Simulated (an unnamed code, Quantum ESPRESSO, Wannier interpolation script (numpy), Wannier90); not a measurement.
## ZnAu: intrinsic spin Hall effect

How well does ZnAu turn a charge current into a spin current?

Program: the unnamed code. Level of theory: PBE, plane waves, spinors with spin–orbit coupling; Wannier interpolation. Results are calculated unless marked as measured.

## (1) Starting point

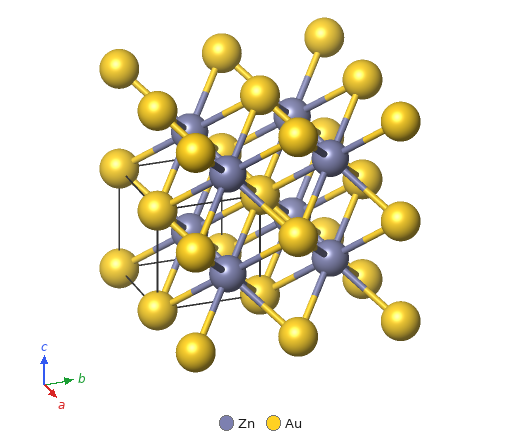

Start, viewed from a free direction; zinc blue, gold yellow. 2×2×2 cells are drawn. Some periodic images of atoms are drawn too.

The cell is taken from the Crystallography Open Database. 

## (2) The state with spin–orbit coupling

Without spin–orbit coupling the spin Hall conductivity of a non-magnetic crystal vanishes, so the run uses two-component states. It also sets the energy scale for the windows of the Wannier step. A path through the zone is solved too, as a test for the model.

input.yaml

```yaml
crystal:
  lattice:
    - [3.147, 0.0, 0.0]
    - [0.0, 3.147, 0.0]
    - [0.0, 0.0, 3.147]
  atoms:
    - { symbol: Zn, position: [0.5, 0.5, 0.5] }
    - { symbol: Au, position: [0.0, 0.0, 0.0] }
kpoints:
  mp_grid: { grid: [7, 7, 7] }
  band_path:
    path:
      - [0.0, 0.0, 0.0]
      - [0.0, 0.5, 0.0]
      - [0.5, 0.5, 0.0]
      - [0.0, 0.0, 0.0]
      - [0.5, 0.5, 0.5]
      - [0.0, 0.5, 0.0]
    npoints: 15
scf:
  occupations: { method: fermi_dirac, width: 0.05 }
  n_extra_bands: 15
  max_iter: 120
  mixing: { algorithm: anderson, beta: 0.7, ndim: 4 }
hamiltonian:
  xc: pbe
magnetization:
  noncollinear: true
  spin_orbit: true
output:
  write_bands: true
  eigenvalues: true
checkpoint:
  write: ck
basis:
  ecutrho_ratio: 12
```

Started as:

```
> dft run input.yaml --threads 2 --pin off --max-ram 6144MiB --backend cpu --events-out ev --progress --plain --runs-dir out
```

Numbers of over 12 decimals in the logs are rounded to 6 here.

Log:

```text
scf.n_extra_bands = 15 over 31 filled bands (N_el = 31.0): the run solves 46 bands
Engine: dft, aarch64-unknown-linux-gnu
Pseudopotentials: kind: paw_fr
Pseudopotential: Zn, paw_fr, valence charge 12, recommended cutoff 420 eV (normal), Zn.paw#standard-fr
Pseudopotential: Au, paw_fr, valence charge 19, recommended cutoff 420 eV (normal), Au.paw#standard-fr
Functional definition: PBE
  parameter kappa = 0.804
  parameter beta = 0.066725
  exchange = pbe_x(kappa = kappa, mu = beta*pi^2/3)
  correlation = pbe_c(beta = beta)
non-collinear run that drives no moment, with spin-orbit: no starting moment large enough to seed its density (crystal.atoms[].spin), no starting occupations that ask for one, no magnetisation constraint and no magnetic field, so the semilocal B_xc is pinned to zero
Crystal: 2 atoms, lattice volume = 31.167 Å³
Basis set: ecut = 420 eV, 619 PW (Γ)
Bands: 46, of which v1, the nominal top of the filled ones, is band 31 counted from 1 (30 counted from 0)
Symmetry: 48 space group operations + 48 with time reversal
Magnetic group: BNS 221.93 (UNI 1595), of the structure as read, at distance tolerance 3.1e-5 Å
k-points: 20 of 343
Projection manifold: j_resolved (fully-relativistic pseudo-atomic orbitals)
Non-local potential: Zn, projectors of the file, l = 0: 2, l = 1: 4, l = 2: 6, l = 3: 2
Non-local potential: Au, projectors of the file, l = 0: 3, l = 1: 4, l = 2: 4, l = 3: 2
PAW form: soft (Blöchl's): semilocal exchange-correlation on the pseudo side does not see the compensation charge
PAW one-centre angular grid: Zn, 590 points (default); XC on 64 Gauss nodes
PAW one-centre angular grid: Au, 590 points (default); XC on 64 Gauss nodes
Initial density: superposition of atomic densities (chi_scale 0.1, normalization cell, long waves kept (reshape's long-wave potential 0.00 eV rms))
Initial wavefunctions: pseudopotential atomic-orbital guess
Functional: x = pbe(κ = 0.804, μ = 0.219515), c = pbe(β = 0.066725)
SCF iter   1: F=—  HF=-16508.967189 eV  |F-HF|=—  |Δ(HF+E_count)|=         —  Δρ=1.58e-1  dr2=1.05e1  dr2_m=0.00e0 (ungated)  ethr=3.10e-3  |M|=0.00e0 ∫|m|=0.00e0 μB  |m|>n=0.0e0 m-floor=0.0e0 τ_xc=0.0e0  β_m=0.70  ⟨swp⟩=6.6  Hψ=2111  notcnv=0  defer=32
preconditioner: auto → Kerker (q_TF=auto, 2.726 Å⁻¹)  [metal: Δε(μ)=0.086 eV  Ē_g=16.412 eV  σ=0.050 eV  W_gap=0.40  n_scr=6 (ndim 4)  ℏωp=31.9 eV  f_vac=0.000  D(μ)=0.76/eV (n_scr^D=6)]
spin=Noncollinear: Kerker preconditioning applied to the charge; magnetization (m_x, m_y, m_z) channels mix plain (no charge-response kernel on spin).
SCF iter   2: F=—  HF=-16506.514249 eV  |F-HF|=—  |Δ(HF+E_count)|=    2.45e0  Δρ=3.90e-2  dr2=2.00e-1  dr2_m=0.00e0 (ungated)  ethr=3.10e-3  |M|=0.00e0 ∫|m|=0.00e0 μB  |m|>n=0.0e0 m-floor=0.0e0 τ_xc=0.0e0  β_m=0.70  ⟨swp⟩=3.0  Hψ=983  notcnv=0  defer=164  κ⁻¹=1.0e0(r=1)
preconditioner: auto → none  [insulator: Δε(μ)=0.429 eV  Ē_g=15.881 eV  σ=0.050 eV  W_gap=0.67  n_scr=6 (ndim 4)  ℏωp=31.9 eV  f_vac=0.000  D(μ)=0.98/eV (n_scr^D=6)  ε∞_Penn≈5.0]
SCF iter   3: F=—  HF=-16506.472497 eV  |F-HF|=—  |Δ(HF+E_count)|=   4.18e-2  Δρ=3.88e-2  dr2=2.55e-1  dr2_m=0.00e0 (ungated)  ethr=6.44e-4  |M|=0.00e0 ∫|m|=0.00e0 μB  |m|>n=0.0e0 m-floor=0.0e0 τ_xc=0.0e0  β_m=0.70  ⟨swp⟩=2.9  Hψ=990  notcnv=0  defer=168  κ⁻¹=6.4e-2(r=2)
SCF iter   4: F=—  HF=-16506.322685 eV  |F-HF|=—  |Δ(HF+E_count)|=   1.50e-1  Δρ=3.03e-3  dr2=1.51e-3  dr2_m=0.00e0 (ungated)  ethr=6.44e-4  |M|=0.00e0 ∫|m|=0.00e0 μB  |m|>n=0.0e0 m-floor=0.0e0 τ_xc=0.0e0  β_m=0.70  ⟨swp⟩=2.0  Hψ=830  notcnv=0  defer=168  κ⁻¹=1.1e-2(r=3)
SCF iter   5: F=—  HF=-16506.333583 eV  |F-HF|=—  |Δ(HF+E_count)|=   1.09e-2  Δρ=4.73e-3  dr2=4.27e-3  dr2_m=0.00e0 (ungated)  ethr=4.88e-6  |M|=0.00e0 ∫|m|=0.00e0 μB  |m|>n=0.0e0 m-floor=0.0e0 τ_xc=0.0e0  β_m=0.70  ⟨swp⟩=2.0  Hψ=904  notcnv=0  defer=168  κ⁻¹=5.4e-3(r=3)
SCF iter   6: F=—  HF=-16506.333900 eV  |F-HF|=—  |Δ(HF+E_count)|=   3.17e-4  Δρ=3.39e-3  dr2=2.07e-3  dr2_m=0.00e0 (ungated)  ethr=4.88e-6  |M|=0.00e0 ∫|m|=0.00e0 μB  |m|>n=0.0e0 m-floor=0.0e0 τ_xc=0.0e0  β_m=0.70  ⟨swp⟩=1.9  Hψ=616  notcnv=0  defer=168  κ⁻¹=4.7e-4(r=3)
SCF iter   7: F=—  HF=-16506.333585 eV  |F-HF|=—  |Δ(HF+E_count)|=   3.15e-4  Δρ=3.16e-4  dr2=1.70e-5  dr2_m=0.00e0 (ungated)  ethr=4.88e-6  |M|=0.00e0 ∫|m|=0.00e0 μB  |m|>n=0.0e0 m-floor=0.0e0 τ_xc=0.0e0  β_m=0.70  ⟨swp⟩=2.1  Hψ=605  notcnv=0  defer=168  κ⁻¹=4.5e-3(r=3)
SCF iter   8: F=—  HF=-16506.333574 eV  |F-HF|=—  |Δ(HF+E_count)|=   1.17e-5  Δρ=3.56e-5  dr2=2.56e-7  dr2_m=0.00e0 (ungated)  ethr=5.49e-8  |M|=0.00e0 ∫|m|=0.00e0 μB  |m|>n=0.0e0 m-floor=0.0e0 τ_xc=0.0e0  β_m=0.70  ⟨swp⟩=2.0  Hψ=576  notcnv=0  defer=168  κ⁻¹=7.5e-5(r=3)
SCF iter   9: F=-16506.333574 eV  HF=-16506.333574 eV  |F-HF|=6.61e-8  |Δ(HF+E_count)|=   1.02e-7  Δρ=2.13e-5  dr2=8.83e-8  dr2_m=0.00e0 (ungated)  ethr=3.23e-10  |M|=0.00e0 ∫|m|=0.00e0 μB  |m|>n=0.0e0 m-floor=0.0e0 τ_xc=0.0e0  ⟨swp⟩=10.1  Hψ=2077  notcnv=0
SCF 1 converged in 9 iterations: F = -16506.333574 eV  dr2 = 8.83e-8
  greatest PAW one-centre occupation: 1.000 electrons in one spin orbital (limit 2), on the Au atom at site 1 (counted from 0), in its partial waves of l = 0
NSCF: frozen V_eff on 76 k-points
SCF converged after 9 iterations
Stability not checked: this state was not tested for a lower state beside it, because the mixer in use, unlike msr1, does not test its closes by its own steps (another_mixer; see scf.mixing.algorithm and scf.lower_state_search)
Magnetization: |M| = 0.0000 μB,  M = (+0.0000, +0.0000, +0.0000) μB
Absolute magnetization: 0.0000 μB (∫|m|)
  site 0: m = (+0.0000, +0.0000, +0.0000) μB, |m| = 0.0000 μB  (R = 1.12 Å)
  site 1: m = (+0.0000, +0.0000, +0.0000) μB, |m| = 0.0000 μB  (R = 1.12 Å)
Free energy (F): -16506.333574 eV
Harris-Foulkes:  -16506.333574 eV  (|F-HF|=6.61e-8)
Internal energy: -16506.326433 eV  (E = F + TS)
E sigma→0 (E₀):  -16506.330003 eV
Entropy (-TS):   -0.007141 eV (-3.570 meV/atom)
Fermi energy:    17.280657 eV
--- Per-component energies (eV) ---
  E_band       = -172.903913
  E_kinetic    = 736.362594
  E_local      = -3242.945410  (includes V_loc(G=0)·N_el)
  E_nonlocal   = 672.590819
  E_hartree    = 1370.552574
  E_xc         = -366.563738
  E_vxc        = -329.081363  (∫ρ·V_xc dr)
  E_paw        = -11561.607327  (= ΣΔE_a)
  E_vpaw       = -750.941378  (= ΣTr[D̂ρ^β])
  E_aug_tail   = -0.000024  (compensation charges beyond the density's cutoff)
  E_ewald      = -4114.715922
  E_smearing   = -0.007141  (= −TS)
  E_closure    = 0.000000  (closes the sum)
  Σ components = -16506.333574   (vs F -16506.333574, Δ=0.00e0)
--- Band table (eV; the first three rows and the last of 20) ---
  k-point 0: bands = [... 27 lower, 13.2429, 13.9828, 13.9828, 21.2044, 21.2044, 22.3929, 22.3929, 22.3929, ... 11 higher]
  k-point 1: bands = [... 27 lower, 13.1374, 13.8045, 13.8045, 19.7782, 19.7782, 22.3068, 22.3068, 23.0655, ... 11 higher]
  k-point 2: bands = [... 27 lower, 12.8168, 13.5595, 13.5595, 16.9020, 16.9020, 23.9598, 23.9598, 24.8127, ... 11 higher]
  k-point 19: bands = [... 27 lower, 13.8944, 17.8313, 17.8313, 18.8619, 18.8619, 20.1142, 20.1142, 20.8430, ... 11 higher]
```

Elapsed: 8.1 s, on 2 threads of Arm Neoverse V2, shared host; peak memory 0.47 GiB; 16 s of CPU time.

Read from the output:

* Fermi energy: 17.28 eV

The run, held to time reversal, converged; its Fermi energy lies at 17.28 eV on this program's zero.

## (3) The Wannier set

The dense sums are done on a tight-binding model made from this coarse mesh. The frozen window covers the Fermi energy, where the model has to be best; the outer window reaches high to give the trial orbitals states to project on.

Trial orbitals: Zn 4s, Zn 4p, Zn 3d, Au 6s, Au 6p and Au 5d (36 spinor functions). The windows are counted from the Fermi energy of the run before: outer to 39.9 eV above it, frozen to 3.0 eV.

input.yaml, the sections that differ from step 2:

```yaml
kpoints:
  mp_grid: { grid: [7, 7, 7] }
checkpoint:
  read: ck
output:
  wannier:
    kmesh: [4, 4, 4]
    projections:
      - { species: Zn, l: s, shell: 4 }
      - { species: Zn, l: p, shell: 4 }
      - { species: Zn, l: d, shell: 3 }
      - { species: Au, l: s, shell: 6 }
      - { species: Au, l: p, shell: 6 }
      - { species: Au, l: d, shell: 5 }
    seedname: w
    disentanglement: { window: [6.3, 57.16], frozen_window: [6.3, 20.28] }
# crystal, scf, hamiltonian, magnetization, basis: as in step 2
```

Log:

```text
Zn: the file doesn't list 4p, so it is added from the neutral free atom; the dataset's partial waves leave at most 2.0e-4 of an orbital's norm unspanned inside its sphere
Au: the file doesn't list 6p, so it is added from the neutral free atom; the dataset's partial waves leave at most 1.8e-2 of an orbital's norm unspanned inside its sphere
[...]
Crystal: 2 atoms, lattice volume = 31.167 Å³
Basis set: ecut = 420 eV, 619 PW (Γ)
Bands: 46, of which v1, the nominal top of the filled ones, is band 31 counted from 1 (30 counted from 0)
Symmetry: 48 space group operations + 48 with time reversal
[...]
k-points: 20 of 343
Projection manifold: j_resolved (fully-relativistic pseudo-atomic orbitals)
[...]
Stability of the state it starts from, as read at its close in the noncollinear treatment: not read, because the mixer in use, unlike msr1, does not test its closes by its own steps (another_mixer)
[...]
iter 1 solved again at ethr=2.03e-6 eV; its pass at ethr=3.10e-3 eV (dr2=6.29e-4 eV) is discarded
SCF iter   1: F=—  HF=-16506.333581 eV  |F-HF|=—  |Δ(HF+E_count)|=         —  Δρ=2.13e-5  dr2=8.80e-8  dr2_m=0.00e0 (ungated)  ethr=2.03e-6  |M|=0.00e0 ∫|m|=0.00e0 μB  |m|>n=0.0e0 m-floor=0.0e0 τ_xc=0.0e0  β_m=0.70  ⟨swp⟩=3.6  Hψ=3147  notcnv=0  defer=2
eigensolver tolerance schedule: the retry pair's looser diagonalisation over-reported the residual by 7143.55 of it (diagonalisation noise at an unbounded share of the residual, at the tolerance the schedule requests for it); recorded, not acted on — ethr = c·dr2/N_el stays at c = 1.0e-1
[...]
SCF iter   2: F=—  HF=-16506.333574 eV  |F-HF|=—  |Δ(HF+E_count)|=   7.55e-6  Δρ=2.02e-5  dr2=1.12e-7  dr2_m=0.00e0 (ungated)  ethr=2.84e-10  |M|=0.00e0 ∫|m|=0.00e0 μB  |m|>n=0.0e0 m-floor=0.0e0 τ_xc=0.0e0  β_m=0.70  ⟨swp⟩=7.0  Hψ=1838  notcnv=0  κ⁻¹=1.0e0(r=1)
SCF iter   3: F=-16506.333574 eV  HF=-16506.333574 eV  |F-HF|=6.16e-9  |Δ(HF+E_count)|=   4.82e-8  Δρ=5.95e-6  dr2=8.19e-9  dr2_m=0.00e0 (ungated)  ethr=2.84e-10  |M|=0.00e0 ∫|m|=0.00e0 μB  |m|>n=0.0e0 m-floor=0.0e0 τ_xc=0.0e0  ⟨swp⟩=1.0  Hψ=1225  notcnv=0
SCF 1 converged in 3 iterations: F = -16506.333574 eV  dr2 = 8.19e-9
[...]
NSCF: frozen V_eff on 12 k-points
WARN: eigensolver did not converge (k=10): 2 band(s) unlocked after 20 sweeps at ethr=3.04e-12 eV (storage-precision floor; scheduled 1.00e-12 eV) (lowest unlocked band 44, counted from 0; max residual 1.97e-5 eV among the unlocked bands, 1.97e-5 eV over every band; other slots of this pass that fall short are told together in one closing line; warning suppressed until the next SCF loop or pass starts)
WARN: eigensolver did not converge in 2 slots of this pass, the one above among them; of largest residual over every band (k=11): 2 band(s) unlocked (lowest unlocked band 44, counted from 0; max residual 5.43e-2 eV among the unlocked bands, 5.43e-2 eV over every band); of lowest unlocked band (k=10): band 44
the Wannier pass solved 12 of the 64 points of its mesh, and has the states at the others by symmetry: states obtained by the crystal's operations at points that were solved too leave a residual of 4.84e-13 eV (read by the count's bands and the next), within 5.56e-6 eV
[...]
SCF converged after 3 iterations
[...]
Magnetization: |M| = 0.0000 μB,  M = (+0.0000, +0.0000, +0.0000) μB
Absolute magnetization: 0.0000 μB (∫|m|)
  site 0: m = (+0.0000, +0.0000, +0.0000) μB, |m| = 0.0000 μB  (R = 1.12 Å)
  site 1: m = (+0.0000, +0.0000, +0.0000) μB, |m| = 0.0000 μB  (R = 1.12 Å)
Free energy (F): -16506.333574 eV
[...]
Internal energy: -16506.326433 eV  (E = F + TS)
E sigma→0 (E₀):  -16506.330003 eV
Entropy (-TS):   -0.007141 eV (-3.570 meV/atom)
Fermi energy:    17.280645 eV
[...]
--- Band table (eV; the first three rows and the last of 20) ---
  k-point 0: bands = [... 27 lower, 13.2429, 13.9828, 13.9828, 21.2044, 21.2044, 22.3929, 22.3929, 22.3929, ... 11 higher]
  k-point 1: bands = [... 27 lower, 13.1374, 13.8045, 13.8045, 19.7782, 19.7782, 22.3068, 22.3068, 23.0655, ... 11 higher]
  k-point 2: bands = [... 27 lower, 12.8168, 13.5595, 13.5595, 16.9020, 16.9020, 23.9598, 23.9598, 24.8127, ... 11 higher]
  k-point 19: bands = [... 27 lower, 13.8944, 17.8313, 17.8313, 18.8618, 18.8618, 20.1142, 20.1142, 20.8429, ... 11 higher]
```

Run time: 16 s. Hardware: 2 threads; peak memory 0.64 GiB.

The run warns that some states missed the solver's threshold; the test on the path below shows whether that reached the model.

The run wrote the overlaps, projections and energies for the next step.

## (4) Interpolation on dense meshes

The spin Berry curvature peaks sharply where spin–orbit coupling splits states near the Fermi energy, so the sum is repeated on finer meshes, and a temperature smooths the occupation step.

A script picks the subspace from the projections, lowers the spread by a short descent, and takes spin and orbital operators from the orthonormalised projections. Pairs of states closer than 0.02 eV are damped in the spin and orbital sums (the key broadening serves the optics alone). Meshes are rounded to multiples of the Wannier mesh, and the results are averaged over the point group, which imposes its zeros and equalities. The tops of the windows are set anew from the energies on the Wannier mesh. The key l_leaves_out drops the listed p shells from the orbital operator. 

berry.in

```
seed = w
model = projections
fermi_energy = 17.28066
temperature = 100
threads = 2
electrons = 23
meshes = 24 24 24  52 52 52  80 80 80
reduce_mesh = true
outer_window = 6.3 56.82
frozen_window = 6.3 20.28
subspace_iterations = 15
spread_steps = 150
start = atomic
l_leaves_out = 2 5  # p shells of the metals
broadening = 0.1
bands_file = bands.tsv
path = 0 0 0  0 0.5 0  0.5 0.5 0  0 0 0  0.5 0.5 0.5  0 0.5 0
check_window = 1.5
```

Started as:

```
> python berry.py berry.in
```

Log:

```text
Wannier interpolation of Berry-phase quantities

 bands 86, functions 36, k-points 64 (4 4 4), neighbours 6
 states in the outer window: 66 to 74; frozen: 22 to 28
 subspace: Omega_I = 22.0805 A^2 after 15 iterations; least singular value of the projections 1.06e-01; spread descent 42 steps; share on the trial orbitals 0.9902
 total spread 36.1391 A^2
   n      centre (A)                     spread (A^2)
   1    1.5735    1.5735    1.5735     1.3993
   2    1.5735    1.5735    1.5735     1.3993
   3    1.5735    1.5735    1.5735     1.4430
   4    1.5735    1.5735    1.5735     1.4430
   5    1.5735    1.5735    1.5735     1.4431
   6    1.5735    1.5735    1.5735     1.4431
[...]
sums are averaged over 96 operations of the point group (48 with time reversal)
 Fermi level of the model for 23 electrons at 100 K: 17.0401 eV (-241 meV from the typed one)

 bands on the path within 1.5 eV of the Fermi level: miss against the run's own, r.m.s. 112.9 meV, largest 297 meV (126 levels)
 model ready after 9 s

 anomalous Hall conductivity at the Fermi level (S/cm)
   mesh            T = 0: yz          zx          xy    |  T: yz          zx          xy       seconds   points summed
   24   24   24          0.0         0.0         0.0  |         0.0         0.0         0.0      16.7     13824
   52   52   52          0.0         0.0         0.0  |         0.0         0.0         0.0       6.5      5376
   80   80   80          0.0         0.0         0.0  |         0.0         0.0         0.0      21.4     18304
 mesh 24 24 24: spin Hall z:xy x:yz y:zx     273.2     273.2     273.2; orbital     392.7     392.7     392.7; Nernst   0.000   0.000   0.000
 mesh 52 52 52: spin Hall z:xy x:yz y:zx     282.6     282.6     282.6; orbital     389.1     389.1     389.1; Nernst   0.000   0.000   0.000
 mesh 80 80 80: spin Hall z:xy x:yz y:zx     283.5     283.5     283.5; orbital     389.2     389.2     389.2; Nernst   0.000   0.000   0.000
 largest part removed by the averaging on the shifted mesh 24 24 24 (noise of model and mesh): ahc 0, shc 3, ohc 4

 at the Fermi level, T = 100 K: states below 23.000, density of states 0.432 /eV a cell
[...]
plasma energies xx yy zz (eV):    8.726    8.726    8.726
[...]
spin Hall conductivity ((hbar/e) S/cm); rows current, columns field
   x         0.0        0.0        0.0
             0.0        0.0      283.5
             0.0     -283.5        0.0
   y         0.0        0.0     -283.5
             0.0        0.0        0.0
           283.5        0.0        0.0
   z         0.0      283.5        0.0
          -283.5        0.0        0.0
             0.0        0.0        0.0
 orbital (atom-centred) Hall conductivity ((hbar/e) S/cm); rows current, columns field
   x         0.0        0.0        0.0
             0.0        0.0      389.2
             0.0     -389.2        0.0
   y         0.0        0.0     -389.2
             0.0        0.0        0.0
           389.2        0.0        0.0
   z         0.0      389.2        0.0
          -389.2        0.0        0.0
             0.0        0.0        0.0
[...]
done after 54 s
```

It took 54 s on 2 threads; peak memory 0.33 GiB.

The model misses the run's bands near the Fermi energy by more than 50 meV r.m.s. or 400 meV, so its sums are not taken as properties.

Read from the output:

| Quantity | Value |
| --- | --- |
| least singular value of the projections | 0.1060 |
| miss along the path near the Fermi energy, r.m.s. | 0.1129 eV |
| miss along the path near the Fermi energy, largest | 0.2974 eV |

[end of part 1 of 2]

[Logs and program files are shortened in this print: banners, set-up blocks, solver, clock and traceback lines can be left out without a mark of their own.]

[Logs are printed without paths, hosts, clocks, repeated set-up lines and the standing remarks that a program may print on its own settings, such as how far it seeks lower states.]

[Hosts, paths, dates, database ids (printed as entryN), source tags and the programs' standing remarks are cut or masked in the printed files.]

[Where a cell is said to come from a database of computed structures, the database is the Materials Project.]

[Lattice constants of own cells that a recipe calls measured were typed without a cited source.]

[This study's Quantum ESPRESSO runs used version 7.5.]
